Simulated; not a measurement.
**AlInSb2: a line through an energy map**

How does the energy of AlInSb₂ (P-4m2, No. 115; 4 atoms in the cell) vary with strain +e along z and -e/2 along x and y, at amplitude of mode 4 (47 cm⁻¹) = −0.26 Å?

Computed with an electronic-structure code (DFT PBEsol, scalar-relativistic, plane waves, PAW, unless a step's input says otherwise).

**1. Starting point**

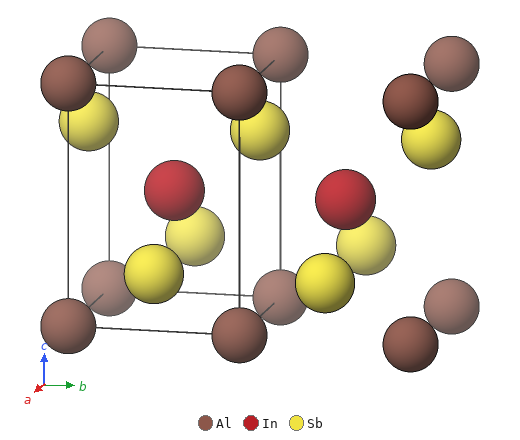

Start, viewed slightly off an axis; aluminium brown, indium red, antimony yellow. 1×2×1 cells are drawn. Atoms on the faces are drawn again on the opposite ones.

As a file:

```
CELL_PARAMETERS angstrom
4.47755 0.00000 0.00000
0.00000 4.47755 0.00000
0.00000 0.00000 6.33070
ATOMIC_POSITIONS crystal
Al 0.00000 0.00000 0.00000
In 0.50000 0.50000 0.50000
Sb 0.00000 0.50000 0.23349
Sb 0.50000 0.00000 0.76651
```

It goes back to an entry of the Materials Project, which need not be the stable form.

This cell was relaxed beforehand with the same method: volume 31.73 Å³/atom, gap on the mesh 0.49 eV.

**2. What is varied**

The energy is mapped over a normal mode and a strain (zone-centre modes of the cell shown) (x along [1 0 0], y along [0 1 0], z along [0 0 1] of the conventional cell).

- amplitude of mode 4 (47 cm⁻¹), largest displacement in the unstrained cell: 7 values from −0.39 to 0.39 Å
- strain +e along z and -e/2 along x and y: 7 values from −7.00 to 7.00 %

Nothing else is relaxed (the pattern is fixed in fractional coordinates). Energies count from the relaxed high-symmetry cell. Points are written as (first, second).

The modes come from a phonon run on the reference cell, made beforehand.

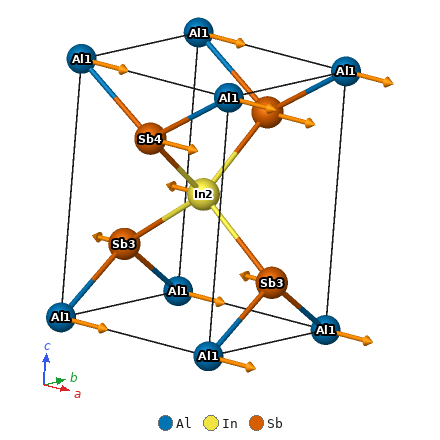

The reference structure; orange arrows give the pattern of the mode.

Displacement patterns for an amplitude of 1 (Å):

| atom | x1 | y1 | z1 |
| --- | --- | --- | --- |
| Al1 | 1.000 | 0.000 | 0.000 |
| In2 | -0.693 | 0.000 | 0.000 |
| Sb3 | -0.552 | 0.000 | 0.000 |
| Sb4 | 0.984 | 0.000 | 0.000 |

**3. Grid point (−0.26 Å, −7.00 %)**

Contents of input.yaml:

```yaml
crystal:
  lattice:
    - [4.6342632731, 0.0, 0.0]
    - [0.0, 4.6342632731, 0.0]
    - [0.0, 0.0, 5.8875554351]
  atoms:
    - { symbol: Al, position: [-0.0582238177, 0.0, 0.0] }
    - { symbol: In, position: [0.5403680241, 0.5, 0.5] }
    - { symbol: Sb, position: [0.0321365804, 0.5, 0.2334933427] }
    - { symbol: Sb, position: [0.4426990995, 0.0, 0.7665066573] }
basis:
  ecutwfc: 420
kpoints:
  mp_grid: { grid: [8, 8, 6] }
hamiltonian:
  xc: pbesol
scf:
  occupations: { method: gaussian, width: 0.05 }
output:
  forces: true
  stress: true
  eigenvalues: true
```

Command:

```
dft run input.yaml --threads 1 --pin off --max-ram 2048MiB --backend cpu --events-out ev --progress --plain --runs-dir out
```

What it wrote, shortened:

```text
Warning: RAYON_NUM_THREADS=1 ignored (pool sized by the plan → 1); use --threads N
[...]
Pseudopotentials: kind: paw
Pseudopotential: Al, paw, valence charge 3, recommended cutoff 420 eV (normal), Al.paw
Pseudopotential: In, paw, valence charge 13, recommended cutoff 420 eV (normal), In.paw
Pseudopotential: Sb, paw, valence charge 15, recommended cutoff 420 eV (normal), Sb.paw
Functional definition: PBEsol
[...]
Crystal: 4 atoms, lattice volume = 126.443 Å³
Basis set: ecut = 420 eV, 2491 PW (Γ), exchange–correlation on 64×64×80 points (8 copies of the dense FFT grid, shifted against one another)
Bands: 28, of which v1, the nominal top of the filled ones, is band 23 counted from 1 (22 counted from 0)
Symmetry: 2 space group operations
Space group: Pm (ITA 6), of the structure as read, at distance tolerance 5.0e-5 Å
k-points: 130 of 384 (time reversal used)
[...]
SCF iter   1: F=—  HF=-18866.333292 eV  |F-HF|=—  |Δ(HF+E_count)|=         —  Δρ=2.98e-3  dr2=1.73e-2  ethr=1.77e-3  ⟨swp⟩=7.3  Hψ=17427  notcnv=0
[...]
SCF iter   7: F=-18866.324680 eV  HF=-18866.324680 eV  |F-HF|=3.60e-8  |Δ(HF+E_count)|=   1.33e-7  Δρ=4.02e-6  dr2=2.47e-8  ethr=2.17e-10  ⟨swp⟩=10.1  Hψ=17871  notcnv=0
[...]
SCF converged after 7 iterations
Free energy (F): -18866.324680 eV
[...]
E sigma→0 (E₀):  -18866.324680 eV
Fermi energy:    6.940445 eV
[...]
--- Forces (eV/Å), atoms counted from 1 ---
  atom   1  Al     0.07822078     0.00000000     0.17868803
  atom   2  In    -0.21412499     0.00000000     0.26455289
  atom   3  Sb    -0.19919245     0.00000000    -0.32967479
  atom   4  Sb     0.33509224     0.00000000    -0.11356587
[...]
--- Stress (GPa, compression-positive) ---
       -1.064323       0.000000      -0.518849
        0.000000      -2.020748       0.000000
       -0.518848       0.000000       1.352313
  P = ⅓ Tr σ = -0.5776 GPa (-5.776 kbar)
--- Band table (eV; the first three rows and the last of 130) ---
  k-point 0: bands = ["-21.6923", "-21.6722", "-21.6626", "-21.6617", "-21.6542", "-21.6458", "-21.6441", "-21.6417", "-21.6403", "-21.6325", "-7.7489", "-7.7061", "-7.6872", "-7.6490", "-7.6241", "-4.0025", "-1.8442", "1.3569", "4.0485", "4.1063", "6.1790", "6.6885", "6.7719", "7.1090", [...]
[...]
```

It took 23 s on 1 thread of Intel Xeon 6975P-C (Granite Rapids), shared host; peak memory 0.62 GiB.

That is 166 meV from the zero.

**4. Point (−0.26 Å, −4.67 %)**

Changes to input.yaml since step 3:

```diff
@@ -2,5 +2,5 @@
   lattice:
-    - [4.6342632731, 0.0, 0.0]
-    - [0.0, 4.6342632731, 0.0]
-    - [0.0, 0.0, 5.8875554351]
+    - [4.5820998266, 0.0, 0.0]
+    - [0.0, 4.5820998266, 0.0]
+    - [0.0, 0.0, 6.0350608562]
   atoms:
```

Command:

```
dft run input.yaml --threads 1 --pin off --max-ram 2048MiB --backend cpu --events-out ev --progress --plain --runs-dir out
```

What it wrote, shortened:

```text
[...]
SCF converged after 7 iterations
Free energy (F): -18866.371619 eV
[...]
E sigma→0 (E₀):  -18866.371619 eV
Fermi energy:    6.906869 eV
[...]
--- Forces (eV/Å), atoms counted from 1 ---
  atom   1  Al     0.08386599     0.00000000     0.17737628
  atom   2  In    -0.21640200     0.00000000     0.25761102
  atom   3  Sb    -0.19573532     0.00000000    -0.28877424
  atom   4  Sb     0.32826873     0.00000000    -0.14621215
[...]
--- Stress (GPa, compression-positive) ---
       -0.810904       0.000000      -0.462019
        0.000000      -1.702578       0.000000
       -0.462018       0.000000       0.862982
  P = ⅓ Tr σ = -0.5502 GPa (-5.502 kbar)
--- Band table (eV; the first three rows and the last of 130) ---
  k-point 0: bands = ["-21.7155", "-21.6953", "-21.6860", "-21.6835", "-21.6783", "-21.6698", "-21.6694", "-21.6664", "-21.6625", "-21.6577", "-7.7718", "-7.7260", "-7.7081", "-7.6680", "-7.6484", "-4.0237", "-1.9363", "1.2120", "4.1431", "4.1984", "6.2140", "6.6992", "6.7015", "7.1092", [...]
[...]
```

Wall time 24 s (1 thread of Intel Xeon 6975P-C (Granite Rapids), shared host); peak memory 0.64 GiB.

That is 119 meV from the zero.

**5. Point (−0.26 Å, −2.33 %)**

Changes to input.yaml since step 4:

```diff
@@ -2,5 +2,5 @@
   lattice:
-    - [4.5820998266, 0.0, 0.0]
-    - [0.0, 4.5820998266, 0.0]
-    - [0.0, 0.0, 6.0350608562]
+    - [4.5297125026, 0.0, 0.0]
+    - [0.0, 4.5297125026, 0.0]
+    - [0.0, 0.0, 6.1831993478]
   atoms:
```

Command:

```
dft run input.yaml --threads 1 --pin off --max-ram 2048MiB --backend cpu --events-out ev --progress --plain --runs-dir out
```

What it wrote, shortened:

```text
[...]
SCF converged after 7 iterations
Free energy (F): -18866.402543 eV
[...]
E sigma→0 (E₀):  -18866.402543 eV
Fermi energy:    6.918596 eV
[...]
--- Forces (eV/Å), atoms counted from 1 ---
  atom   1  Al     0.08796640     0.00000000     0.17537334
  atom   2  In    -0.21627222     0.00000000     0.25034310
  atom   3  Sb    -0.19213401     0.00000000    -0.25168307
  atom   4  Sb     0.32043847     0.00000000    -0.17403626
[...]
--- Stress (GPa, compression-positive) ---
       -0.509511       0.000000      -0.403695
        0.000000      -1.340663       0.000000
       -0.403694       0.000000       0.263567
  P = ⅓ Tr σ = -0.5289 GPa (-5.289 kbar)
--- Band table (eV; the first three rows and the last of 130) ---
  k-point 0: bands = ["-21.7286", "-21.7082", "-21.6997", "-21.6950", "-21.6924", "-21.6846", "-21.6832", "-21.6809", "-21.6742", "-21.6728", "-7.7876", "-7.7386", "-7.7217", "-7.6805", "-7.6658", "-4.0357", "-2.0192", "1.0800", "4.2513", "4.3043", "6.2603", "6.6287", "6.7246", "7.1126", [...]
[...]
```

It took 21 s on 1 thread of Intel Xeon 6975P-C (Granite Rapids), shared host; peak memory 0.63 GiB.

On the map this point reads 88 meV.

**6. Variant: ecutwfc 44.1 Ry, mixing.algorithm broyden, mixing.beta 0.5**

Changes to input.yaml since step 5:

```diff
@@ -11,3 +11,3 @@
 basis:
-  ecutwfc: 420
+  ecutwfc: "44.1 Ry"
 kpoints:
@@ -18,5 +18,6 @@
   occupations: { method: gaussian, width: 0.05 }
+  mixing: { algorithm: broyden, beta: 0.5 }
 output:
   forces: true
+  eigenvalues: true
   stress: true
-  eigenvalues: true
```

Command:

```
dft run input.yaml --threads 1 --pin off --max-ram 2048MiB --backend cpu --events-out ev --progress --plain --runs-dir out
```

What it wrote, shortened:

```text
Warning: RAYON_NUM_THREADS=1 ignored (pool sized by the plan → 1); use --threads N
[...]
[... 5 set-up lines as earlier in the session ...]
[...]
Crystal: 4 atoms, lattice volume = 126.869 Å³
Basis set: ecut = 600.0110667240353 eV, 4205 PW (Γ), exchange–correlation on 80×80×100 points (8 copies of the dense FFT grid, shifted against one another)
Bands: 28, of which v1, the nominal top of the filled ones, is band 23 counted from 1 (22 counted from 0)
[... 2 set-up lines as earlier in the session ...]
k-points: 130 of 384 (time reversal used)
[...]
SCF converged after 8 iterations
Stability not checked: this state was not tested for a lower state beside it, because the mixer in use, unlike msr1, does not test its closes by its own steps (another_mixer; see scf.mixing.algorithm and scf.lower_state_search)
Free energy (F): -18866.407102 eV
[...]
E sigma→0 (E₀):  -18866.407102 eV
Fermi energy:    6.918751 eV
[...]
--- Forces (eV/Å), atoms counted from 1 ---
  atom   1  Al     0.08795617     0.00000000     0.17533840
  atom   2  In    -0.21620636     0.00000000     0.25020263
  atom   3  Sb    -0.19229313     0.00000000    -0.25125958
  atom   4  Sb     0.32053894     0.00000000    -0.17428052
[...]
--- Stress (GPa, compression-positive) ---
       -0.512826       0.000000      -0.403303
        0.000000      -1.343214       0.000000
       -0.403302       0.000000       0.260998
  P = ⅓ Tr σ = -0.5317 GPa (-5.317 kbar)
--- Band table (eV; the first three rows and the last of 130) ---
[... band rows left out ...]
[...]
```

It took 32 s on 1 thread of Intel Xeon 6975P-C (Granite Rapids), shared host; peak memory 0.85 GiB.

| run | ending | energy change | pressure (GPa) | gap (eV) | force (eV/Å) | cycles | time |
| --- | --- | --- | --- | --- | --- | --- | --- |
| step 5 | converged | 0 | -0.5 | 0.39 | 0.36 | 7 | 21 s |
| variant | converged | -1.1 meV/atom | -0.5 | 0.39 | 0.36 | 8 | 32 s |

Changing the cutoff and mixing moves the energy by -1.1 meV/atom. More plane waves (600.011 against 420 eV) lower the energy, so the reference carries about that much basis error. Cost: 8 SCF cycles against 7, 32 s against 21 s.

**7. The run at (−0.26 Å, 0.00 %)**

Changes to input.yaml since step 5:

```diff
@@ -2,5 +2,5 @@
   lattice:
-    - [4.5297125026, 0.0, 0.0]
-    - [0.0, 4.5297125026, 0.0]
-    - [0.0, 0.0, 6.1831993478]
+    - [4.4775490561, 0.0, 0.0]
+    - [0.0, 4.4775490561, 0.0]
+    - [0.0, 0.0, 6.3307047689]
   atoms:
```

Command:

```
dft run input.yaml --threads 1 --pin off --max-ram 2048MiB --backend cpu --events-out ev --progress --plain --runs-dir out
```

What it wrote, shortened:

```text
Warning: RAYON_NUM_THREADS=1 ignored (pool sized by the plan → 1); use --threads N
[...]
[... 5 set-up lines as earlier in the session ...]
[...]
Crystal: 4 atoms, lattice volume = 126.921 Å³
Basis set: ecut = 420 eV, 2477 PW (Γ), exchange–correlation on 60×60×90 points (8 copies of the dense FFT grid, shifted against one another)
Bands: 28, of which v1, the nominal top of the filled ones, is band 23 counted from 1 (22 counted from 0)
[... 2 set-up lines as earlier in the session ...]
k-points: 130 of 384 (time reversal used)
[...]
SCF iter   1: F=—  HF=-18866.423363 eV  |F-HF|=—  |Δ(HF+E_count)|=         —  Δρ=3.05e-3  dr2=1.82e-2  ethr=1.77e-3  ⟨swp⟩=7.3  Hψ=17436  notcnv=0
[...]
SCF iter   7: F=-18866.414671 eV  HF=-18866.414671 eV  |F-HF|=5.66e-8  |Δ(HF+E_count)|=   3.79e-7  Δρ=4.87e-6  dr2=3.44e-8  ethr=2.17e-10  ⟨swp⟩=8.6  Hψ=18108  notcnv=0
[...]
SCF converged after 7 iterations
Free energy (F): -18866.414671 eV
[...]
E sigma→0 (E₀):  -18866.414671 eV
Fermi energy:    6.941244 eV
[...]
--- Forces (eV/Å), atoms counted from 1 ---
  atom   1  Al     0.09037525     0.00000000     0.17276317
  atom   2  In    -0.21398311     0.00000000     0.24281955
  atom   3  Sb    -0.18844123     0.00000000    -0.21923159
  atom   4  Sb     0.31204938     0.00000000    -0.19635344
[...]
--- Stress (GPa, compression-positive) ---
       -0.158971       0.000000      -0.345391
        0.000000      -0.932875       0.000000
       -0.345390       0.000000      -0.437776
  P = ⅓ Tr σ = -0.5099 GPa (-5.099 kbar)
--- Band table (eV; the first three rows and the last of 130) ---
[... band rows left out ...]
[...]
```

It took 27 s on 1 thread of Intel Xeon 6975P-C (Granite Rapids), shared host; peak memory 0.62 GiB.

That is 76 meV from the zero.

**8. Grid point (−0.26 Å, 2.33 %)**

Changes to input.yaml since step 7:

```diff
@@ -2,5 +2,5 @@
   lattice:
-    - [4.4775490561, 0.0, 0.0]
-    - [0.0, 4.4775490561, 0.0]
-    - [0.0, 0.0, 6.3307047689]
+    - [4.4253856096, 0.0, 0.0]
+    - [0.0, 4.4253856096, 0.0]
+    - [0.0, 0.0, 6.47821019]
   atoms:
```

Command:

```
dft run input.yaml --threads 1 --pin off --max-ram 2048MiB --backend cpu --events-out ev --progress --plain --runs-dir out
```

What it wrote, shortened:

```text
Warning: RAYON_NUM_THREADS=1 ignored (pool sized by the plan → 1); use --threads N
[...]
[... 5 set-up lines as earlier in the session ...]
[...]
Crystal: 4 atoms, lattice volume = 126.870 Å³
Basis set: ecut = 420 eV, 2477 PW (Γ), exchange–correlation on 60×60×90 points (8 copies of the dense FFT grid, shifted against one another)
Bands: 28, of which v1, the nominal top of the filled ones, is band 23 counted from 1 (22 counted from 0)
[... 2 set-up lines as earlier in the session ...]
k-points: 130 of 384 (time reversal used)
[...]
SCF iter   1: F=—  HF=-18866.413896 eV  |F-HF|=—  |Δ(HF+E_count)|=         —  Δρ=3.01e-3  dr2=1.69e-2  ethr=1.77e-3  ⟨swp⟩=7.3  Hψ=17397  notcnv=0
[...]
SCF iter   7: F=-18866.405760 eV  HF=-18866.405760 eV  |F-HF|=5.18e-8  |Δ(HF+E_count)|=   3.76e-7  Δρ=4.88e-6  dr2=3.49e-8  ethr=2.17e-10  ⟨swp⟩=8.5  Hψ=18789  notcnv=0
[...]
SCF converged after 7 iterations
Free energy (F): -18866.405760 eV
[...]
E sigma→0 (E₀):  -18866.405760 eV
Entropy (-TS):   -0.000000 eV (-0.000 meV/atom)
Fermi energy:    6.971424 eV
[...]
--- Forces (eV/Å), atoms counted from 1 ---
  atom   1  Al     0.09106886     0.00000000     0.16956647
  atom   2  In    -0.20977575     0.00000000     0.23505204
  atom   3  Sb    -0.18462967     0.00000000    -0.19159141
  atom   4  Sb     0.30333458     0.00000000    -0.21302736
[...]
--- Stress (GPa, compression-positive) ---
        0.245226       0.000000      -0.287694
        0.000000      -0.473375       0.000000
       -0.287693       0.000000      -1.237164
  P = ⅓ Tr σ = -0.4884 GPa (-4.884 kbar)
--- Band table (eV; the first three rows and the last of 130) ---
[... band rows left out ...]
[...]
```

Wall time 22 s (1 thread of Intel Xeon 6975P-C (Granite Rapids), shared host); peak memory 0.62 GiB.

On the map this point reads 85 meV.

**9. The run at (−0.26 Å, 4.67 %)**

Changes to input.yaml since step 8:

```diff
@@ -2,5 +2,5 @@
   lattice:
-    - [4.4253856096, 0.0, 0.0]
-    - [0.0, 4.4253856096, 0.0]
-    - [0.0, 0.0, 6.47821019]
+    - [4.3729982856, 0.0, 0.0]
+    - [0.0, 4.3729982856, 0.0]
+    - [0.0, 0.0, 6.6263486816]
   atoms:
```

Command:

```
dft run input.yaml --threads 1 --pin off --max-ram 2048MiB --backend cpu --events-out ev --progress --plain --runs-dir out
```

What it wrote, shortened:

```text
[...]
SCF converged after 7 iterations
Free energy (F): -18866.373417 eV
[...]
E sigma→0 (E₀):  -18866.373417 eV
Entropy (-TS):   -0.000001 eV (-0.000 meV/atom)
Fermi energy:    7.007002 eV
[...]
--- Forces (eV/Å), atoms counted from 1 ---
  atom   1  Al     0.09003015     0.00000000     0.16575665
  atom   2  In    -0.20379032     0.00000000     0.22709396
  atom   3  Sb    -0.18064705     0.00000000    -0.16886074
  atom   4  Sb     0.29440642     0.00000000    -0.22399068
[...]
--- Stress (GPa, compression-positive) ---
        0.707869       0.000000      -0.231018
        0.000000       0.043707       0.000000
       -0.231016       0.000000      -2.130171
  P = ⅓ Tr σ = -0.4595 GPa (-4.595 kbar)
--- Band table (eV; the first three rows and the last of 130) ---
  k-point 0: bands = ["-21.7062", "-21.6856", "-21.6797", "-21.6728", "-21.6691", "-21.6654", "-21.6605", "-21.6574", "-21.6553", "-21.6453", "-7.7956", "-7.7350", "-7.7211", "-7.6811", "-7.6777", "-4.0175", "-2.2079", "0.7618", "4.6556", "4.7032", "6.3136", "6.5421", "6.8918", "7.1251", [...]
[...]
```

Run time: 21 s. Hardware: 1 thread of Intel Xeon 6975P-C (Granite Rapids), shared host; peak memory 0.63 GiB.

Energy on the map's scale: 117 meV.

**10. The run at (−0.26 Å, 7.00 %)**

Changes to input.yaml since step 9:

```diff
@@ -2,5 +2,5 @@
   lattice:
-    - [4.3729982856, 0.0, 0.0]
-    - [0.0, 4.3729982856, 0.0]
-    - [0.0, 0.0, 6.6263486816]
+    - [4.3208348391, 0.0, 0.0]
+    - [0.0, 4.3208348391, 0.0]
+    - [0.0, 0.0, 6.7738541027]
   atoms:
```

Command:

```
dft run input.yaml --threads 1 --pin off --max-ram 2048MiB --backend cpu --events-out ev --progress --plain --runs-dir out
```

What it wrote, shortened:

```text
Warning: RAYON_NUM_THREADS=1 ignored (pool sized by the plan → 1); use --threads N
[...]
[... 5 set-up lines as earlier in the session ...]
[...]
Crystal: 4 atoms, lattice volume = 126.465 Å³
Basis set: ecut = 420 eV, 2503 PW (Γ), exchange–correlation on 60×60×96 points (8 copies of the dense FFT grid, shifted against one another)
Bands: 28, of which v1, the nominal top of the filled ones, is band 23 counted from 1 (22 counted from 0)
[... 2 set-up lines as earlier in the session ...]
k-points: 130 of 384 (time reversal used)
[...]
SCF iter   1: F=—  HF=-18866.323252 eV  |F-HF|=—  |Δ(HF+E_count)|=         —  Δρ=2.94e-3  dr2=1.34e-2  ethr=1.77e-3  ⟨swp⟩=7.3  Hψ=17319  notcnv=0
[...]
SCF iter   7: F=-18866.315884 eV  HF=-18866.315884 eV  |F-HF|=4.47e-10  |Δ(HF+E_count)|=   1.57e-7  Δρ=6.07e-6  dr2=4.83e-8  ethr=2.17e-10  ⟨swp⟩=8.7  Hψ=18944  notcnv=0
[...]
SCF converged after 7 iterations
Free energy (F): -18866.315884 eV
[...]
E sigma→0 (E₀):  -18866.315821 eV
Entropy (-TS):   -0.000125 eV (-0.031 meV/atom)
Fermi energy:    7.021183 eV
[...]
--- Forces (eV/Å), atoms counted from 1 ---
  atom   1  Al     0.08683486     0.00000000     0.16105017
  atom   2  In    -0.19582363     0.00000000     0.21804843
  atom   3  Sb    -0.17609378     0.00000000    -0.15177501
  atom   4  Sb     0.28509530     0.00000000    -0.22732991
[...]
--- Stress (GPa, compression-positive) ---
        1.228398       0.000000      -0.178749
        0.000000       0.613709       0.000000
       -0.178747       0.000000      -3.088815
  P = ⅓ Tr σ = -0.4156 GPa (-4.156 kbar)
--- Band table (eV; the first three rows and the last of 130) ---
[... band rows left out ...]
[...]
```

It took 20 s on 1 thread of Intel Xeon 6975P-C (Granite Rapids), shared host; peak memory 0.63 GiB.

On the map this point reads 175 meV.

**11. What came out**

```
strain +e along z and -e/2 along x and y (%)  step  energy (meV)  slope (meV per %)  pressure (GPa)  band gap on the k-mesh (eV)  largest force on an atom (eV/Å)
                                       −7.00     3           166              −23.2          −0.578                         0.34                            0.385
                                       −4.67     4           119              −16.9          −0.550                         0.41                            0.359
                                       −2.33     5            88               −9.4          −0.529                         0.39                            0.365
                                        0.00     7            76               −0.9          −0.510                         0.35                            0.369
                                        2.33     8            85                8.7          −0.488                         0.30                            0.371
                                        4.67     9           117               19.1          −0.460                         0.23                            0.370
                                        7.00    10           175               30.3          −0.416                         0.08                            0.365
```

Energies count from the relaxed high-symmetry cell. Slopes come from the forces (and the stress, where the cell changes), not from differences of energies.

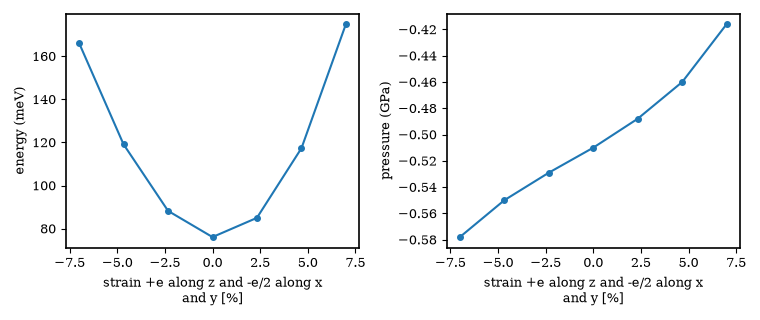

Energy and pressure along the line.

| run | outcome |
| --- | --- |
| step 6, run with ecutwfc 44.1 Ry, mixing.algorithm broyden, mixing.beta 0.5 (against step 5) | -1.1 meV/atom |

In words: The lowest point of the line is at 0.00 %, 76 meV from the zero. Energies and slopes round the minimum, fitted together, put the minimum at 0.221 %, with a curvature of about 3.9 meV per %². The highest point computed, at 7.00 %, lies 99 meV above the lowest. This is one cut through a surface in two coordinates; the map's lowest point lies off it. With the other coordinates free, the energies away from the reference would be the same or lower. The gap on the mesh closes on part of the grid. These runs have no spin-orbit coupling; with Sb it would split and shift bands.

These are semilocal Kohn-Sham gaps, which aren't the measured quantity. Such gaps usually fall short of the measured ones; spin-orbit coupling, left out here, narrows gaps with Sb, so the two errors partly cancel.
